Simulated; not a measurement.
Nb11SnO30: single-point calculation (part 1 of 2)

- system: Nb11SnO30 (defect cell, 42 atoms in the cell)
- method: DFT PBE, scalar-relativistic, plane waves, PAW, spin-polarised

The structure derives from a Materials Project entry.

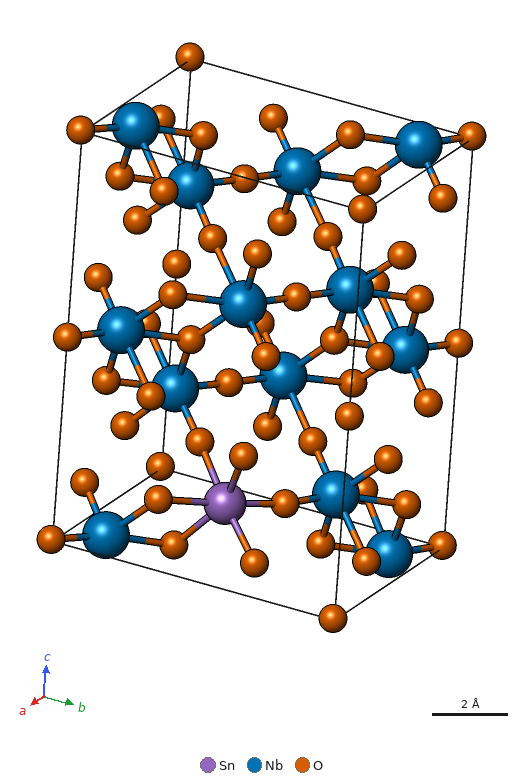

**Figure 1.** The input geometry (ball-and-stick view of the cell of the calculation, seen slightly off an axis). An atom can appear more than once, as a periodic image.

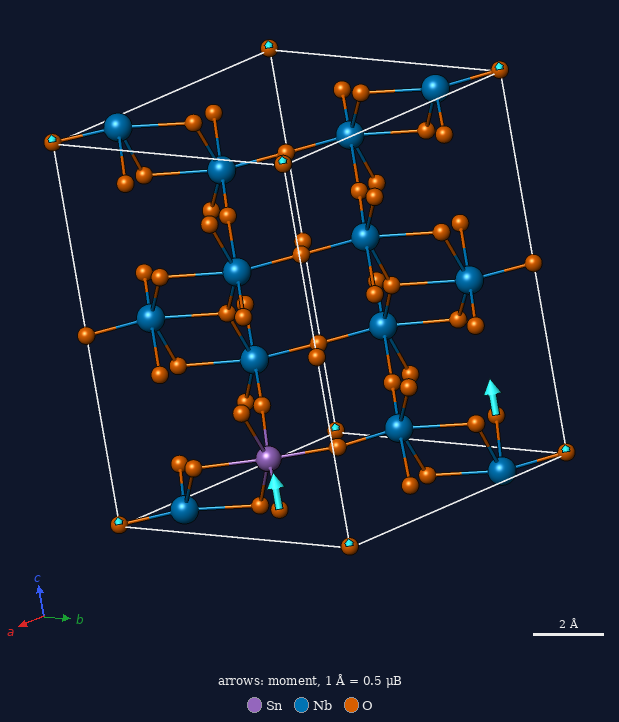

**Figure 2.** Magnetic moments of the sites as teal arrows (ball-and-stick view of the cell of the calculation, seen at an oblique angle); small moments hardly show. The run is collinear, so the axis drawn is arbitrary. Site moments: O13 (0.55 μB); O25 (0.12 μB); O27 (0.06 μB). They are counted near the atoms and needn't add up to the moment of the cell. Atoms are counted from 1 in the order of the input.

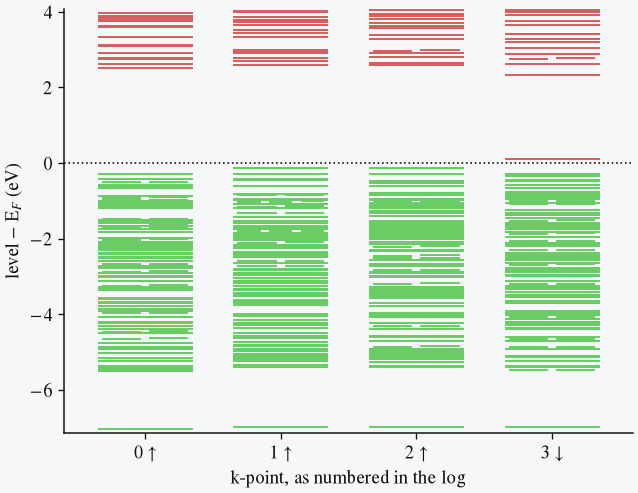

**Figure 3.** Kohn–Sham levels near the Fermi level (dotted) at the few k-points that the log prints; levels within 0.02 eV of each other stand side by side. Among these points the highest filled and lowest empty levels are 0.25 eV apart; the gap on the full mesh, 0.23 eV, has an edge at a point that isn't printed.

The input that produced these results follows, with the program's output.

The input:
```yaml
crystal:
  lattice:
    - [-6.444901, -1.929412, -4.018187]
    - [6.562584, -1.929412, -4.018187]
    - [-0.117684, -7.717648, 8.036373]
  atoms:
    - { symbol: Sn, position: [0.8226309509, 0.5259384375, 0.1627292588] }
    - { symbol: Nb, position: [0.1695080402, 0.8776264154, 0.4892126853] }
    - { symbol: Nb, position: [0.4983139208, 0.2064405177, 0.3240453909] }
    - { symbol: Nb, position: [0.5002467281, 0.2090851242, 0.8208701149] }
    - { symbol: Nb, position: [0.8353062437, 0.5429750415, 0.6551399148] }
    - { symbol: Nb, position: [0.1671098245, 0.8721261137, 0.9888396782], spin: -0.01 }
    - { symbol: Nb, position: [0.8281526906, 0.1221799223, 0.0082934127], spin: -0.01 }
    - { symbol: Nb, position: [0.1678844953, 0.4602295961, 0.3455262145] }
    - { symbol: Nb, position: [0.4990797753, 0.7921154052, 0.1781702487] }
    - { symbol: Nb, position: [0.4982710555, 0.7896046368, 0.6776437587] }
    - { symbol: Nb, position: [0.8321934067, 0.1239935502, 0.5101061549] }
    - { symbol: Nb, position: [0.1628111215, 0.4554117192, 0.8428312451] }
    - { symbol: O, position: [0.9850224553, 0.7020837018, 0.0799398714], spin: 0.55 }
    - { symbol: O, position: [0.3217462459, 0.0262206279, 0.4157167115] }
    - { symbol: O, position: [0.6497767719, 0.3603788601, 0.2502866975], spin: 0.01 }
    - { symbol: O, position: [0.6482802695, 0.3531570576, 0.7452226873] }
    - { symbol: O, position: [0.9851157735, 0.6906229236, 0.5823260945] }
    - { symbol: O, position: [0.3087089613, 0.0210494727, 0.912138079] }
    - { symbol: O, position: [0.6761719074, 0.979681344, 0.0825572477], spin: 0.04 }
    - { symbol: O, position: [0.0184079297, 0.3120144579, 0.4182406087] }
    - { symbol: O, position: [0.3506368872, 0.6447222395, 0.2528400797], spin: 0.02 }
    - { symbol: O, position: [0.3507443989, 0.6459253431, 0.7535882501] }
    - { symbol: O, position: [0.6841113556, 0.9781521083, 0.5842867938] }
    - { symbol: O, position: [0.0172259182, 0.3060154113, 0.9175383839], spin: 0.01 }
    - { symbol: O, position: [-0.0068432477, -0.008113821, 0.0020221344], spin: 0.12 }
    - { symbol: O, position: [0.3337471178, 0.3321617407, 0.332918561], spin: 0.01 }
    - { symbol: O, position: [0.6643677398, 0.6771322051, 0.1631249099], spin: 0.06 }
    - { symbol: O, position: [0.6671109465, 0.6664930757, 0.6664764866] }
    - { symbol: O, position: [0.0020357044, 0.0011013959, 0.4994604871] }
    - { symbol: O, position: [0.3330782686, 0.3347983443, 0.8315572289], spin: 0.01 }
    - { symbol: O, position: [0.30552579, 0.6823016659, 0.0012443735], spin: 0.04 }
    - { symbol: O, position: [0.6484870527, 0.0193529926, 0.3343205895] }
    - { symbol: O, position: [0.9803412511, 0.3498484126, 0.1665530136], spin: 0.02 }
    - { symbol: O, position: [0.9814154236, 0.3492341417, 0.6666078972] }
    - { symbol: O, position: [0.3176267502, 0.6824929919, 0.5013698788] }
    - { symbol: O, position: [0.6483102669, 0.0153919486, 0.8322944992] }
    - { symbol: O, position: [0.3561179525, 0.9890976212, 0.1658578444], spin: 0.01 }
    - { symbol: O, position: [0.6879303789, 0.3172535772, 0.4984007891] }
    - { symbol: O, position: [0.0282539946, 0.6528406086, 0.339083211] }
    - { symbol: O, position: [0.018723073, 0.646968473, 0.8304547156] }
    - { symbol: O, position: [0.3530747912, 0.9803487918, 0.6654917309] }
    - { symbol: O, position: [0.6804833827, 0.3069986224, 0.9936530403] }
magnetization:
  spin_polarized: true
basis:
  ecutwfc: 420
  fft_grid_basis: typed
kpoints:
  mp_grid: { grid: [2, 2, 1] }
hamiltonian:
  xc: pbe
  pseudopotentials: { kind: paw }
scf:
  occupations: { method: gaussian, width: 0.05 }
  n_extra_bands: 16
output:
  forces: true
  stress: false
  eigenvalues: true
  bader: false
  write_density: false
  volumetric_format: npy
  populations: true
  band_densities:
    - { e_range: [-0.72, -0.11] }
    - { e_range: [0.1, 0.71] }
    - { e_range: [0.08, 0.18] }
  dos:
    e_range: [-30, 8]
    de: 0.02
    method: { smearing: { sigma: 0.03, scheme: gaussian } }
    projected: { site_lists: { Nb: [Nb], O: [O], Sn: [Sn] } }
checkpoint:
  read: start.run
  write: ck
  compress: false
  write_wavefunctions: false
  write_every: 100000
```

Command:
```bash
dft run input.yaml --threads 4 --pin off --max-ram 10240MiB --backend cpu --events-out ev --progress --plain --runs-dir out
```

Log:
```
Warning: the band count 185 (scf.n_extra_bands) hosts the net moment |M| = 0.8800 μB (N_el = 337) but caps the reachable moment at 2·n_bands − N_el = 33.0000 μB, below the 211 bands that the automatic rule leaves for it — a moment growing past the seed, or the majority channel's smearing tail, pins there with fewer empty majority states than that count leaves; raise or omit scf.n_extra_bands unless the cap is intended
Warning: checkpoint.read: spin seed differs: saved 4c1812bc0a2f…, current c81dacde4b5c…; the loaded state replaces the seed-built initial guess (but the starting_ns of a DFT+U solve that opens without the state's occupation matrices), so the run may converge into the producing seed's basin, or, where the symmetry group that follows from this deck's starting moments and starting_ns does not hold the saved magnetisation, lose that magnetisation at its first build. Where atoms have moved since the state was saved, this difference can also decide whether moments are moved with them. A self-consistent run of this deck without the state starts from its starting moments and, under a DFT+U term, its starting_ns
scf.n_extra_bands = 16 over 169 filled bands (N_el = 337.0): the run solves 185 bands
Engine: dft, aarch64-unknown-linux-gnu
Pseudopotentials: kind: paw
Pseudopotential: Sn, paw, valence charge 14, recommended cutoff 420 eV (normal), Sn.paw
Pseudopotential: Nb, paw, valence charge 13, recommended cutoff 420 eV (normal), Nb.paw
Pseudopotential: O, paw, valence charge 6, recommended cutoff 420 eV (normal), O.paw
Functional definition: PBE
  parameter kappa = 0.804
  parameter beta = 0.06672455060314922
  exchange = pbe_x(kappa = kappa, mu = beta*pi^2/3)
  correlation = pbe_c(beta = beta)
Crystal: 42 atoms, lattice volume = 605.062 Å³
Basis set: ecut = 420 eV, 11793 PW (Γ), exchange–correlation on 108×108×150 points (8 copies of the dense FFT grid, shifted against one another)
Bands: 185, of which v1, the nominal top of the filled ones, is band 169 counted from 1 (168 counted from 0)
Symmetry: 1 space group operations
Space group: P1 (ITA 1), of the structure as read, at distance tolerance 8.5e-5 Å
Magnetic group: BNS 1.1 (UNI 1), of the structure as read, at distance tolerance 8.5e-5 Å
k-points: 4
Non-local potential: Sn, projectors of the file, l = 0: 2, l = 1: 2, l = 2: 2, l = 3: 2
Non-local potential: Nb, projectors of the file, l = 0: 3, l = 1: 2, l = 2: 2, l = 3: 1
Non-local potential: O, projectors of the file, l = 0: 2, l = 1: 2, l = 2: 1
PAW form: soft (Blöchl's): semilocal exchange-correlation on the pseudo side does not see the compensation charge
PAW one-centre angular grid: Sn, 590 points (default); XC on 64 Gauss nodes
PAW one-centre angular grid: Nb, 590 points (default); XC on 64 Gauss nodes
PAW one-centre angular grid: O, 110 points (default); XC on 64 Gauss nodes
Initial density: read from a saved state, or passed on in memory by an earlier SCF of this step, an earlier step, the calling program or the single point that the run made first
Stability of the state it starts from, as read at its close in the collinear treatment: not read negative (Ritz values of 1 − χ₀K, real part plus size of imaginary part, from 0.96 to 1.1, by its mixing steps under no symmetry); its run was given moments
Starting moments: Σ|m| = 0.92 μB on 14 of 42 sites; this step starts from the density that it was given
Initial wavefunctions: pseudopotential atomic-orbital guess
Functional: x = pbe(κ = 0.804, μ = 0.2195149727645171), c = pbe(β = 0.06672455060314922)
iter 1 solved again at ethr=1.00e-7 eV; its pass at ethr=3.10e-3 eV (dr2=3.38e-4 eV) is discarded
SCF iter   1: F=—  HF=-73154.030608 eV  |F-HF|=—  |Δ(HF+E_count)|=         —  Δρ=1.06e-6 (↑5.70e-7 ↓1.06e-6)  dr2=1.20e-8  dr2_m=1.24e-9  M=1.000 μB ∫|m|=1.177 μB  β_m=0.30  ethr=1.00e-7  ⟨swp⟩=4.0  Hψ=10892  notcnv=0
eigensolver tolerance schedule: the retry pair's looser diagonalisation over-reported the residual by 28132.48 of it (diagonalisation noise at 10.12 of the residual, at the tolerance the schedule requests for it); recorded, not acted on — ethr = c·dr2/N_el stays at c = 1.0e-1
preconditioner: auto → Resta (q_TF=auto, 2.475 Å⁻¹)  ε∞=6.6  [insulator: Δε(μ)=0.226 eV  Ē_g=10.103 eV  σ=0.050 eV  W_gap=1.00  n_scr=152 (ndim 8)  ℏωp=23.8 eV  f_vac=0.168  D(μ)=0.05/eV (n_scr^D=0)  ε∞_Penn≈6.6]
spin=Collinear: Resta preconditioning applied to the charge; magnetization (m = ρ↑ − ρ↓) channel mixes plain (no charge-response kernel on spin).
SCF iter   2: F=—  HF=-73154.031708 eV  |F-HF|=—  |Δ(HF+E_count)|=   1.10e-3  Δρ=5.56e-7 (↑2.65e-7 ↓5.56e-7)  dr2=1.68e-9  dr2_m=4.55e-10  M=1.000 μB ∫|m|=1.177 μB  β_m=0.33  ethr=3.56e-12  ⟨swp⟩=7.6  Hψ=5879  notcnv=0
SCF iter   3: F=-73154.031708 eV  HF=-73154.031708 eV  |F-HF|=4.95e-10  |Δ(HF+E_count)|=  3.20e-10  Δρ=4.99e-7 (↑1.62e-7 ↓4.99e-7)  dr2=1.06e-9  dr2_m=4.08e-10  M=1.000 μB ∫|m|=1.177 μB  ethr=1.00e-12  ⟨swp⟩=1.0  Hψ=2995  notcnv=0
SCF 1 converged in 3 iterations: F = -73154.031708 eV  dr2 = 1.06e-9
  greatest PAW one-centre occupation: 0.999 electrons in one spin orbital (limit 2), on the Nb atom at site 2 (counted from 0), in its partial waves of l = 0
NSCF: frozen V_eff on 4 k-points
SCF converged after 3 iterations
Magnetization: 1.0000 μB (169.0000 up, 168.0000 down)
Absolute magnetization: 1.1771 μB (∫|ρ↑−ρ↓|, with the PAW one-centre terms)
Spin contamination: 0.0051 ħ² per cell (⟨S²⟩ above its minimum at these occupations)
Per-site moments (μB) at R_I (Å): [(-0.0017116409063332577, 0.8301322034443134), (-0.0005211408848255289, 0.7422906309645702), (-0.0008965217097727766, 0.750965900293902), (-0.0008592035303957436, 0.7349843429325906), (-0.0003073841506600416, 0.7344476973692355), (-0.007102348544287537, 0.7365505156219186), (-0.006468532304332422, 0.7344347818560173), (-0.0009811064419103393, 0.7345302610708597), (-0.003595861578761192, 0.737926388624727), (-0.0005400579907671487, 0.7344990515526573), (-0.0002089954135891918, 0.7331065284645965), (-0.0012738297057986335, 0.7368929025313077), (0.5504961988326282, 0.8370365508896249), (0.0023557001985393526, 0.7422906309645702), (0.009193231719282371, 0.750965900293902), (0.0031060733690340485, 0.7349843429325906), (0.0007513226929070831, 0.7344476973692355), (0.0023897359163752344, 0.7365505156219186), (0.04128482300889306, 0.7344347818560173), (0.004185984187678347, 0.7345302610708597), (0.01777714353660408, 0.737926388624727), (0.004690837498616209, 0.7344990515526573), (0.0007637009639254746, 0.7331065284645965), (0.014786010672399385, 0.7368929025313077), (0.11852412378731673, 0.794980822918054), (0.005363165145450776, 0.7830523691147623), (0.063380729015174, 0.7617456228579464), (0.0003872425217292449, 0.7889103405449565), (0.0004466895599897577, 0.7862902395372557), (0.006389331891980157, 0.7877716800677953), (0.04087139489860508, 0.8347405600133425), (0.0023479589082001586, 0.824209744465016), (0.019171536997599027, 0.8381660345149033), (0.0007816095269762115, 0.8227043759771607), (0.0022304961792952997, 0.8218745770638596), (0.0030361175445003186, 0.8199906158075542), (0.006563631176803397, 0.8184644033063465), (0.0006151113446760721, 0.8260182455686514), (0.0033238640967379854, 0.809071671360138), (0.002341974524746478, 0.8223102142262688), (0.00038074464439020154, 0.8260711370007289), (0.0015271933175290892, 0.8106171299392384)]
Free energy (F): -73154.031708 eV
Harris-Foulkes:  -73154.031708 eV  (|F-HF|=4.95e-10)
Internal energy: -73154.031651 eV  (E = F + TS)
E sigma→0 (E₀):  -73154.031680 eV
Entropy (-TS):   -0.000057 eV (-0.001 meV/atom)
Fermi energy:    6.065839 eV
--- Per-component energies (eV) ---
  E_band       = -2912.939121
  E_kinetic    = 9748.750084
  E_local      = -28536.265438  (includes V_loc(G=0)·N_el)
  E_nonlocal   = 2672.641261
  E_hartree    = 10523.605166
  E_xc         = -4511.925674
  E_vxc        = -5241.193092  (∫ρ·V_xc dr)
  E_paw        = -42678.471338  (= ΣΔE_a)
  E_vpaw       = -2604.156221  (= ΣTr[D̂ρ^β])
  E_aug_tail   = 0.073260  (compensation charges beyond the density's cutoff)
  E_ewald      = -20372.438972
  E_smearing   = -0.000057  (= −TS)
  E_closure    = -0.000000  (closes the sum)
  Σ components = -73154.031708   (vs F -73154.031708, Δ=0.00e0)
```

The run behind this (42 atoms in its input, 3 SCF iterations) needed 64 s (wall time) on 4 threads of Arm Neoverse V2, with a peak memory of 2.9 GiB. The machine was shared with other jobs. The program was a development build.
